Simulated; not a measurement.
# CH on As (001), part 3 of 4

This session takes As and sets out to cut and relax a (001) slab, then find where and how strongly CH adsorbs.

DFT PBE+D3(BJ), scalar-relativistic, plane waves, PAW.

### Step 5. CH put at a top (As) site

input.yaml

```yaml
crystal:
  lattice:
    - [7.47222893, 0.0, 0.0]
    - [-1.8680572325, 5.4147563222, 0.0]
    - [0.0, 0.0, 26.0707150926]
  atoms:
    - { symbol: As, position: [0.4436757393, 0.7747029571, 0.3260363196] }
    - { symbol: As, position: [0.9436757393, 0.7747029571, 0.3260363196] }
    - { symbol: As, position: [0.1936757393, 0.7747029571, 0.3901598898] }
    - { symbol: As, position: [0.6936757393, 0.7747029571, 0.3901598898] }
    - { symbol: As, position: [0.3063242607, 0.2252970429, 0.4084845331] }
    - { symbol: As, position: [0.8063242607, 0.2252970429, 0.4084845331] }
    - { symbol: As, position: [0.0381941548, 0.1531140157, 0.4736402937] }
    - { symbol: As, position: [0.5381941548, 0.1531140157, 0.4736402937] }
    - { symbol: As, position: [0.4152383729, 0.6617366016, 0.4771187577] }
    - { symbol: As, position: [0.9152383729, 0.6617366016, 0.4771187577] }
    - { symbol: As, position: [0.1304565901, 0.5228491174, 0.5334367055] }
    - { symbol: As, position: [0.6304565901, 0.5228491174, 0.5334367055] }
    - { symbol: C, position: [0.1304565901, 0.5228491174, 0.6086168451] }
    - { symbol: H, position: [0.1304565901, 0.5228491174, 0.6508097805] }
basis:
  ecutwfc: 420
kpoints:
  mp_grid: { grid: [4, 6, 1] }
hamiltonian:
  xc: pbe
  dispersion: d3bj
scf:
  occupations: { method: gaussian, width: 0.1 }
output:
  forces: true
  eigenvalues: true
  write_density: true
  write_potential: true
  elf: true
  volumetric_format: npy
relax:
  adjacent_minimum: "off"
  f_tol: 0.03
  max_steps: 70
  constraints: [{ sites: [0, 1, 2, 3, 4, 5] }]
efield:
  axis: 3
  dipole_correction: true
  ramp_width: 0.04
```

On the command line:

```console
dft run input.yaml --threads 2 --pin off --max-ram 6144MiB --backend cpu --events-out ev --progress --plain --runs-dir out
```

Output:

```text
Warning: RAYON_NUM_THREADS=2 ignored (pool sized by the plan → 2); use --threads N
Engine: dft, aarch64-unknown-linux-gnu
Pseudopotentials: kind: paw
Pseudopotential: As, paw, valence charge 15, recommended cutoff 420 eV (normal), As.paw
Pseudopotential: C, paw, valence charge 4, recommended cutoff 420 eV (normal), C.paw
Pseudopotential: H, paw, valence charge 1, recommended cutoff 420 eV (normal), H.paw
Functional definition: PBE
  parameter kappa = 0.804
  parameter beta = 0.06672455060314922
  exchange = pbe_x(kappa = kappa, mu = beta*pi^2/3)
  correlation = pbe_c(beta = beta)
Crystal: 14 atoms, lattice volume = 1054.829 Å³
Basis set: ecut = 420 eV, 20647 PW (Γ), exchange–correlation on 100×80×360 points (8 copies of the dense FFT grid, shifted against one another)
Bands: 111, of which v1, the nominal top of the filled ones, is band 93 counted from 1 (92 counted from 0)
Symmetry: 1 space group operations
Space group: P1 (ITA 1), of the structure as read, at distance tolerance 1.0e-4 Å
k-points: 14 of 24 (time reversal used)
Non-local potential: As, projectors of the file, l = 0: 2, l = 1: 2, l = 2: 3, l = 3: 1
Non-local potential: C, projectors of the file, l = 0: 2, l = 1: 2, l = 2: 1
Non-local potential: H, projectors of the file, l = 0: 2, l = 1: 1
PAW form: soft (Blöchl's): semilocal exchange-correlation on the pseudo side does not see the compensation charge
PAW one-centre angular grid: As, 590 points (default); XC on 64 Gauss nodes
PAW one-centre angular grid: C, 110 points (default); XC on 64 Gauss nodes
PAW one-centre angular grid: H, 110 points (default); XC on 64 Gauss nodes
Initial density: superposition of atomic densities (neutral atoms: chi_scale 0, normalization atom), corrected by the library's trained network
Initial wavefunctions: pseudopotential atomic-orbital guess
Functional: x = pbe(κ = 0.804, μ = 0.2195149727645171), c = pbe(β = 0.06672455060314922)
SCF iter   1: F=—  HF=-58535.551847 eV  |F-HF|=—  |Δ(HF+E_count)|=         —  Δρ=5.45e-3  dr2=1.13e0  ethr=1.77e-3  p=0.039 e·Å  D=6.74e-3 V/Å  ΔV_dip=-0.18 eV  dr2_dipole=1.24e-1  V_vac-E_F(+/−)=4.81/4.98 eV  ⟨swp⟩=6.8  Hψ=5965  notcnv=0  defer=8
efield: sawtooth ramp at fractional position 0.9684 (placed from the atoms, in the widest stretch of the axis that holds none; the zero of the levels goes with the place), width 0.0400; the density the first Hamiltonian is built on has a dipole p = 0.039 e·Å; the dipole correction subtracts the counter field D = 6.74e-3 V/Å, which shifts the + side's vacuum level by -0.18 eV against the − side's; the planar-averaged density in the ramp window peaks in size at 1.3e-6 e/Å³
preconditioner: auto → LDOS  [metal: Δε(μ)=0.056 eV  Ē_g=8.602 eV  σ=0.100 eV  W_gap=0.30  n_scr=152 (ndim 8)  ℏωp=9.2 eV  f_vac=0.679  D(μ)=7.31/eV (n_scr^D=18)  β→1.0]
SCF iter   2: F=—  HF=-58535.486509 eV  |F-HF|=—  |Δ(HF+E_count)|=   6.53e-2  Δρ=2.58e-3  dr2=2.81e-1  ethr=6.11e-4  p=0.038 e·Å  D=6.53e-3 V/Å  ΔV_dip=-0.17 eV  dr2_dipole=6.79e-2  V_vac-E_F(+/−)=4.65/4.82 eV  ⟨swp⟩=2.0  Hψ=1929  notcnv=0  defer=140
SCF iter   3: F=—  HF=-58535.490853 eV  |F-HF|=—  |Δ(HF+E_count)|=   4.34e-3  Δρ=1.44e-3  dr2=8.70e-2  ethr=1.52e-4  p=0.052 e·Å  D=8.87e-3 V/Å  ΔV_dip=-0.23 eV  dr2_dipole=1.15e-2  V_vac-E_F(+/−)=4.62/4.85 eV  ⟨swp⟩=2.0  Hψ=1715  notcnv=0  defer=140
SCF iter   4: F=—  HF=-58535.487800 eV  |F-HF|=—  |Δ(HF+E_count)|=   3.05e-3  Δρ=5.70e-4  dr2=1.25e-2  ethr=4.70e-5  p=0.055 e·Å  D=9.39e-3 V/Å  ΔV_dip=-0.24 eV  dr2_dipole=1.69e-3  V_vac-E_F(+/−)=4.59/4.83 eV  ⟨swp⟩=1.3  Hψ=1418  notcnv=0  defer=140
SCF iter   5: F=—  HF=-58535.487194 eV  |F-HF|=—  |Δ(HF+E_count)|=   6.06e-4  Δρ=1.88e-4  dr2=1.03e-3  ethr=6.75e-6  p=0.057 e·Å  D=9.69e-3 V/Å  ΔV_dip=-0.25 eV  dr2_dipole=5.89e-5  V_vac-E_F(+/−)=4.57/4.82 eV  ⟨swp⟩=1.1  Hψ=1556  notcnv=0  defer=129
SCF iter   6: F=-58535.487210 eV  HF=-58535.487192 eV  |F-HF|=1.72e-5  |Δ(HF+E_count)|=   1.79e-6  Δρ=3.87e-5  dr2=2.03e-5  ethr=1.22e-8  p=0.058 e·Å  D=9.95e-3 V/Å  ΔV_dip=-0.26 eV  dr2_dipole=1.88e-6  V_vac-E_F(+/−)=4.56/4.82 eV  ⟨swp⟩=20.4  Hψ=14459  notcnv=0
SCF 1 converged in 6 iterations: F = -58535.487210 eV  dr2 = 2.03e-5
relax step   1: F+E_penalty+E_count = -58535.48720952 eV  Δ(F+E_penalty+E_count) = +0.000e0 eV  max|allowed force component| = 5.990e0 eV/Å  Δτ_max = 0.0000 Å  (6 SCF iters, dr2 threshold 2.25e-5 eV, accepted)
[... from here on, the SCF cycles and remarks between the steps are left out ...]
relax step   2: F+E_penalty+E_count = -58536.66670684 eV  Δ(F+E_penalty+E_count) = -1.179e0 eV  max|allowed force component| = 2.940e0 eV/Å  Δτ_max = 0.1943 Å  (6 SCF iters, dr2 threshold 1.00e-4 eV, accepted)
relax step   3: F+E_penalty+E_count = -58536.83213820 eV  Δ(F+E_penalty+E_count) = -1.654e-1 eV  max|allowed force component| = 3.947e0 eV/Å  Δτ_max = 0.1946 Å  (6 SCF iters, dr2 threshold 1.00e-4 eV, accepted)
relax step   4: F+E_penalty+E_count = -58536.99340065 eV  Δ(F+E_penalty+E_count) = -1.613e-1 eV  max|allowed force component| = 3.127e-1 eV/Å  Δτ_max = 0.1948 Å  (5 SCF iters, dr2 threshold 1.00e-4 eV, accepted)
relax step   5: F+E_penalty+E_count = -58537.05358982 eV  Δ(F+E_penalty+E_count) = -6.019e-2 eV  max|allowed force component| = 3.239e-1 eV/Å  Δτ_max = 0.1908 Å  (8 SCF iters, dr2 threshold 6.11e-6 eV, accepted)
relax step   6: F+E_penalty+E_count = -58537.16966595 eV  Δ(F+E_penalty+E_count) = -1.161e-1 eV  max|allowed force component| = 4.687e-1 eV/Å  Δτ_max = 0.1958 Å  (6 SCF iters, dr2 threshold 6.56e-6 eV, accepted)
relax step   7: F+E_penalty+E_count = -58537.27257183 eV  Δ(F+E_penalty+E_count) = -1.029e-1 eV  max|allowed force component| = 1.165e0 eV/Å  Δτ_max = 0.1947 Å  (5 SCF iters, dr2 threshold 1.00e-4 eV, accepted)
relax step   8: F+E_penalty+E_count = -58537.34629146 eV  Δ(F+E_penalty+E_count) = -7.372e-2 eV  max|allowed force component| = 8.867e-1 eV/Å  Δτ_max = 0.1943 Å  (5 SCF iters, dr2 threshold 1.00e-4 eV, accepted)
relax step   9: F+E_penalty+E_count = -58537.37352318 eV  Δ(F+E_penalty+E_count) = -2.723e-2 eV  max|allowed force component| = 5.432e-1 eV/Å  Δτ_max = 0.1939 Å  (5 SCF iters, dr2 threshold 1.00e-4 eV, accepted)
relax step  10: F+E_penalty+E_count = -58537.39095168 eV  Δ(F+E_penalty+E_count) = -1.743e-2 eV  max|allowed force component| = 2.563e-1 eV/Å  Δτ_max = 0.0709 Å  (5 SCF iters, dr2 threshold 1.00e-4 eV, accepted)
relax step  11: F+E_penalty+E_count = -58537.39123350 eV  Δ(F+E_penalty+E_count) = -2.818e-4 eV  max|allowed force component| = 1.745e-1 eV/Å  Δτ_max = 0.2000 Å  (5 SCF iters, dr2 threshold 1.46e-5 eV, accepted)
relax step  12: F+E_penalty+E_count = -58537.39389823 eV  Δ(F+E_penalty+E_count) = -2.665e-3 eV  max|allowed force component| = 1.459e-1 eV/Å  Δτ_max = 0.1354 Å  (8 SCF iters, dr2 threshold 6.78e-6 eV, accepted)
relax step  13: F+E_penalty+E_count = -58537.39334774 eV  Δ(F+E_penalty+E_count) = +5.505e-4 eV  max|allowed force component| = 1.699e-1 eV/Å  Δτ_max = 0.2000 Å  (6 SCF iters, dr2 threshold 9.87e-6 eV, rejected (line search))
relax step  14: F+E_penalty+E_count = -58537.39815044 eV  Δ(F+E_penalty+E_count) = -4.252e-3 eV  max|allowed force component| = 7.028e-2 eV/Å  Δτ_max = 0.1000 Å  (8 SCF iters, accepted)
relax step  15: F+E_penalty+E_count = -58537.38646041 eV  Δ(F+E_penalty+E_count) = +1.169e-2 eV  max|allowed force component| = 2.452e-1 eV/Å  Δτ_max = 0.0969 Å  (6 SCF iters, dr2 threshold 1.15e-6 eV, rejected (line search))
relax step  16: F+E_penalty+E_count = -58537.40055099 eV  Δ(F+E_penalty+E_count) = -2.401e-3 eV  max|allowed force component| = 3.663e-2 eV/Å  Δτ_max = 0.0485 Å  (7 SCF iters, accepted)
relax step  17: F+E_penalty+E_count = -58537.40114336 eV  Δ(F+E_penalty+E_count) = -5.924e-4 eV  max|allowed force component| = 2.124e-2 eV/Å  Δτ_max = 0.0500 Å  (7 SCF iters, accepted)
relax step  18: F+E_penalty+E_count = -58537.40154936 eV  Δ(F+E_penalty+E_count) = -4.060e-4 eV  max|allowed force component| = 3.598e-2 eV/Å  Δτ_max = 0.0732 Å  (7 SCF iters, accepted)
relax step  19: F+E_penalty+E_count = -58537.40167431 eV  Δ(F+E_penalty+E_count) = -1.249e-4 eV  max|allowed force component| = 4.259e-2 eV/Å  Δτ_max = 0.0362 Å  (6 SCF iters, accepted)
relax step  20: F+E_penalty+E_count = -58537.40185504 eV  Δ(F+E_penalty+E_count) = -1.807e-4 eV  max|allowed force component| = 4.994e-2 eV/Å  Δτ_max = 0.0204 Å  (5 SCF iters, dr2 threshold 1.81e-6 eV, accepted)
relax step  21: F+E_penalty+E_count = -58537.40207030 eV  Δ(F+E_penalty+E_count) = -2.153e-4 eV  max|allowed force component| = 7.911e-2 eV/Å  Δτ_max = 0.0486 Å  (5 SCF iters, dr2 threshold 2.49e-6 eV, accepted)
relax step  22: F+E_penalty+E_count = -58537.40186020 eV  Δ(F+E_penalty+E_count) = +2.101e-4 eV  max|allowed force component| = 6.763e-2 eV/Å  Δτ_max = 0.0306 Å  (5 SCF iters, dr2 threshold 6.26e-6 eV, rejected (line search))
relax step  23: F+E_penalty+E_count = -58537.40222899 eV  Δ(F+E_penalty+E_count) = -1.587e-4 eV  max|allowed force component| = 4.850e-2 eV/Å  Δτ_max = 0.0153 Å  (6 SCF iters, accepted)
relax step  24: F+E_penalty+E_count = -58537.40237211 eV  Δ(F+E_penalty+E_count) = -1.431e-4 eV  max|allowed force component| = 2.586e-2 eV/Å  Δτ_max = 0.0617 Å  (7 SCF iters, accepted)
WARN: The output density's exchange-correlation potential varies sharply where the density is thin. Do not read a vacuum level from v_tot or v_xc, or from such a field of the output density. On a cell that repeats whose density bears no net charge and no dipole along the vacuum's axis use v_es (v_loc + v_h of the components); under efield.dipole_correction with no amplitude use v_es + v_field, which holds any external_charges[].barrier, or the levels of the report's work_function block, which leave it out; under a non-zero efield.amplitude the vacuum is tilted and has no level; on a cell that repeats and bears such a dipole with no correction it is tilted too, and efield.dipole_correction with no amplitude gives each side of its ramp a level where efield: is served; in a cell that repeats whose density bears a net charge (total_charge, or a fill off its count) it is curved and has none; of a slab under crystal.periodic whose density bears no net charge use v_es, which has a level on each side, short of where the two are joined; of another it falls or rises all the way out and has none; of a slab beside external_charges read slab_vacuum_level instead, which it has where they leave it neutral. The grid or the basis barely resolves most such structure, and the values can differ between equally converged runs; as a rule a tighter scf.convergence.dr2_threshold does not remove it. Where the density itself ripples (under the LDA too) a higher basis.ecutwfc lessens it. The files hold the spikes' plane waves up to the density's cutoff. Files: v_tot_of_output_density and the like, and their columns of v_z.tsv (output.write_potential); v_xc_of_output_density and the like, and their columns of v_comp_z.tsv (output.write_potential_components). Measured: with its Gaussian average of σ = 0.25 Å subtracted twice, the exchange-correlation potential is over 0.1 eV at 1333 of the grid points where the equally averaged density (valence and model cores) is under 1e-3 e/Å³, and 0.769 eV at the most among them, at an averaged density of 9.9e-4 e/Å³. The input density's (outcome.potential() and, of a run that writes arrays, v_tot and v_xc) is over 0.1 eV, so measured, at 1342 points of its own thin density, 0.769 eV at the most. See output.write_potential in the manual, Limitations
SCF converged after 7 iterations
Free energy (F): -58537.402372 eV
Harris-Foulkes:  -58537.402372 eV  (|F-HF|=4.60e-8)
Internal energy: -58537.367368 eV  (E = F + TS)
E sigma→0 (E₀):  -58537.384870 eV
Entropy (-TS):   -0.035004 eV (-2.500 meV/atom)
Fermi energy:    -1.001984 eV
Dipole field:    D = -0.000728 V/Å  (p = -0.004242 e·Å, saw-weighted, corrected)
Work function:   Φ+ = 4.8413 eV   Φ− = 4.8223 eV
Levels:          The Fermi level and band energies are counted from a zero that moves with the ramp; work functions are not
--- Per-component energies (eV) ---
  E_band       = -4876.742889
  E_kinetic    = 1320.250487
  E_local      = -206050.995094  (includes V_loc(G=0)·N_el)
  E_nonlocal   = -8018.756505
  E_hartree    = 103047.432989
  E_xc         = -999.855444
  E_vxc        = -1010.511707  (∫ρ·V_xc dr)
  E_paw        = -22114.605642  (= ΣΔE_a)
  E_vpaw       = 2788.578427  (= ΣTr[D̂ρ^β])
  E_aug_tail   = -0.001215  (compensation charges beyond the density's cutoff)
  E_efield     = 0.000002  (sawtooth field / dipole correction)
  E_vefield    = -0.167520  (∫n·V_field dr)
  E_ewald      = 74282.573574
  E_disp       = -3.410520  (pairwise vdW)
  E_smearing   = -0.035004  (= −TS)
  E_closure    = -0.000000  (closes the sum)
  Σ components = -58537.402372   (vs F -58537.402372, Δ=0.00e0)
--- Forces (eV/Å), atoms counted from 1 ---
  atom   1  As     0.02474258    -0.17402974     0.71795034
  atom   2  As     0.14152913     0.06284895     0.80824733
  atom   3  As     0.03831700    -0.25366025    -1.11800446
  atom   4  As    -0.17581766     0.05841401    -0.78398217
  atom   5  As    -0.27629877     0.19961697     0.37056535
  atom   6  As     0.24864720     0.10693669     0.00663020
  atom   7  As     0.00216869     0.00713202    -0.00174921
  atom   8  As    -0.00173110    -0.00204878     0.00096166
  atom   9  As    -0.00040729     0.00437359    -0.00175187
  atom  10  As    -0.00272358    -0.00524525    -0.00066295
  atom  11  As    -0.00950428    -0.00187519     0.02585792
  atom  12  As    -0.00047276    -0.00405395     0.00188331
  atom  13  C      0.01767288     0.00128534    -0.01931345
  atom  14  H     -0.00613305     0.00030271    -0.00662110
  max |Σ_I F_I| component: 1.10e-5 eV/Å
--- Band table (eV; the first three rows and the last of 14) ---
  k-point 0: bands = ["-37.2720", "-37.2572", "-37.2443", "-37.2314", "-37.2195", "-37.1395", "-37.1310", "-37.1093", "-37.1078", "-37.1017", "-37.0937", "-37.0818", "-37.0755", "-37.0734", "-37.0712", "-37.0644", "-37.0599", "-37.0530", "-37.0462", "-37.0422", "-37.0389", "-37.0312", "-37.0227", "-37.0144", "-36.9959", "-36.9357", "-36.9166", "-36.8983", "-36.8866", "-36.8735", "-36.8684", "-36.8674", "-36.8653", "-36.8592", "-36.8582", "-36.8542", "-36.8521", "-36.8507", "-36.8500", "-36.8372", "-36.8349", "-36.8298", "-36.8158", "-36.7973", "-36.7890", "-36.7875", "-36.7788", "-36.7675", "-36.7233", "-36.7035", "-36.4473", "-36.4464", "-36.4379", "-36.4356", "-36.3933", "-36.3746", "-36.3707", "-36.3616", "-36.3604", "-36.3445", "-15.4620", "-14.2310", "-13.6357", "-13.0752", "-12.9502", "-12.5782", "-11.4004", "-11.1098", "-10.7710", "-10.5117", "-9.8975", "-9.3205", "-8.2398", "-6.7208", "-6.3379", "-5.7544", "-5.3286", "-5.0387", "-4.7615", "-4.4488", "-3.9068", "-3.7098", "-3.6137", "-3.4355", "-3.2155", "-3.1415", "-2.8489", "-2.6350", "-2.4570", "-2.1456", "-1.6903", "-1.2577", "-1.0582", "-0.5719", "-0.2291", "0.0952", "0.5484", "0.7141", "0.9903", "1.0634", "1.5368", "1.6951", "1.8426", "1.8743", "2.3101", "2.5388", "2.8386", "3.0292", "3.3179", "3.3869", "3.6149"]
[... 3 lines left out ...]
--- Relaxed structure (24 steps of the walk, 21 accepted, 0 SCFs on fresh bases) ---
  F+E_penalty+E_count = -58537.40237211 eV   max|allowed force component| = 2.586e-2 eV/Å
  atoms:
    - { symbol: As, position: [0.4436757393, 0.7747029571000001, 0.32603631959999996] }
    - { symbol: As, position: [0.9436757393, 0.7747029571000001, 0.32603631959999996] }
    - { symbol: As, position: [0.19367573930000004, 0.7747029571000001, 0.39015988979999994] }
    - { symbol: As, position: [0.6936757393, 0.7747029571000001, 0.39015988979999994] }
    - { symbol: As, position: [0.3063242607, 0.22529704290000002, 0.40848453309999994] }
    - { symbol: As, position: [0.8063242606999999, 0.22529704290000002, 0.40848453309999994] }
    - { symbol: As, position: [0.041126004354029896, 0.17958034934690795, 0.474146409045856] }
    - { symbol: As, position: [0.5465514351893862, 0.16519312682029338, 0.47401273853465137] }
    - { symbol: As, position: [0.4399967642371918, 0.6792381737487482, 0.48036719824768737] }
    - { symbol: As, position: [0.9309254728197744, 0.7098712083306373, 0.47626145330727004] }
    - { symbol: As, position: [0.174719899800198, 0.7300604935004753, 0.5424765673987225] }
    - { symbol: As, position: [0.6547205726771131, 0.5446395209331091, 0.5350413429197731] }
    - { symbol: C, position: [0.07834772955875129, 0.7291081180159285, 0.6038558830963917] }
    - { symbol: H, position: [0.1638817850643966, 0.7170706251990925, 0.6376293462925932] }
```

Run time: 77 min. Hardware: 2 threads of an Arm CPU, shared host; peak memory 2.4 GiB.

The steps of the relaxation:

| step | energy from step 1 (eV/cell) | largest force component (eV/Å) |
| --- | --- | --- |
| 1 | 0.0000 | 5.9903 |
| 2 | -1.1795 | 2.9395 |
| 3 | -1.3449 | 3.9473 |
| 4 | -1.5062 | 0.3127 |
| 5 | -1.5664 | 0.3239 |
| 6 | -1.6825 | 0.4687 |
| 7 | -1.7854 | 1.1652 |
| 8 | -1.8591 | 0.8867 |
| 9 | -1.8863 | 0.5432 |
| 10 | -1.9037 | 0.2563 |
| 11 | -1.9040 | 0.1745 |
| 12 | -1.9067 | 0.1459 |
| 13 | -1.9061 | 0.1699 |
| 14 | -1.9109 | 0.0703 |
| 15 | -1.8993 | 0.2452 |
| 16 | -1.9133 | 0.0366 |
| 17 | -1.9139 | 0.0212 |
| 18 | -1.9143 | 0.0360 |
| 19 | -1.9145 | 0.0426 |
| 20 | -1.9146 | 0.0499 |
| 21 | -1.9149 | 0.0791 |
| 22 | -1.9146 | 0.0676 |
| 23 | -1.9150 | 0.0485 |
| 24 | -1.9152 | 0.0259 |

Step 1 is the start. Steps 13, 15, 22 were tried and not accepted.

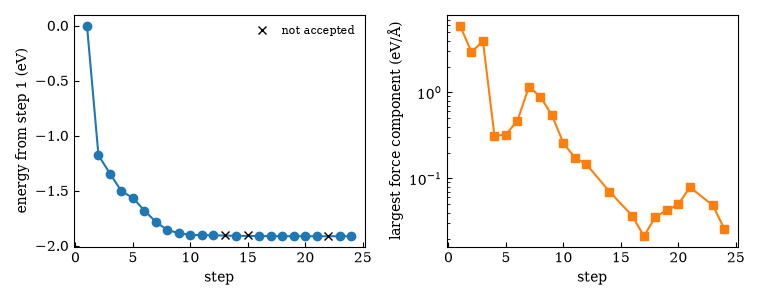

Energy and largest force along the relaxation.

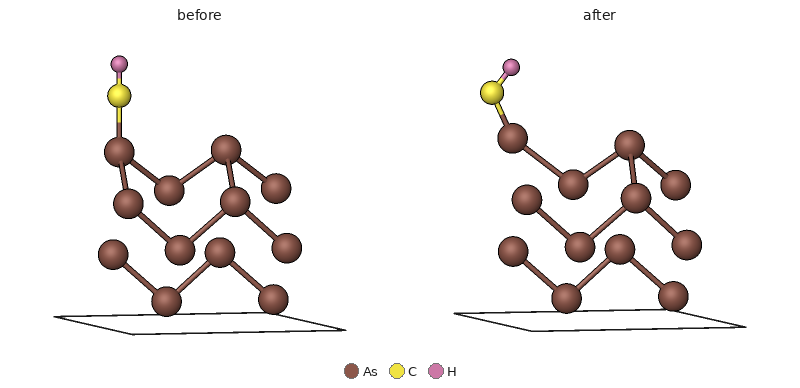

Before and after, at one scale.

From the log: work function 4.84 eV (top face), 4.82 eV (bottom face).

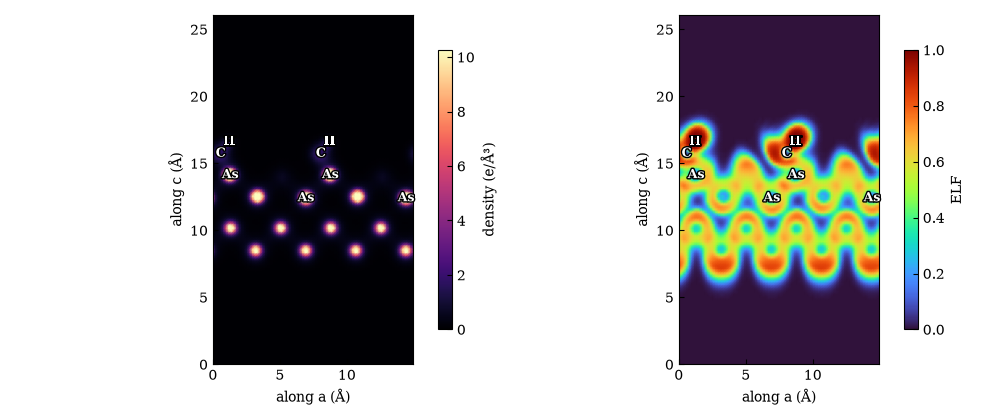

Density (left) and ELF (right) in a lattice plane of the grid's cell (edges 7.47 and 26.07 Å, at 0.710 of the third edge), which holds As and C and H. Only atoms in the plane are labelled; the density scale stops at 10.26 e/Å³. Both are smooth fields of the valence electrons: close to the nuclei they are not physical.

The highest ELF values outside the cores: 1.00 at H; 0.94 beside C, off the lines to its neighbours, 0.9 Å from C; 0.88 beside As, off the lines to its neighbours, 1.4 Å from As.

(Part 3 of 4 ends here.)
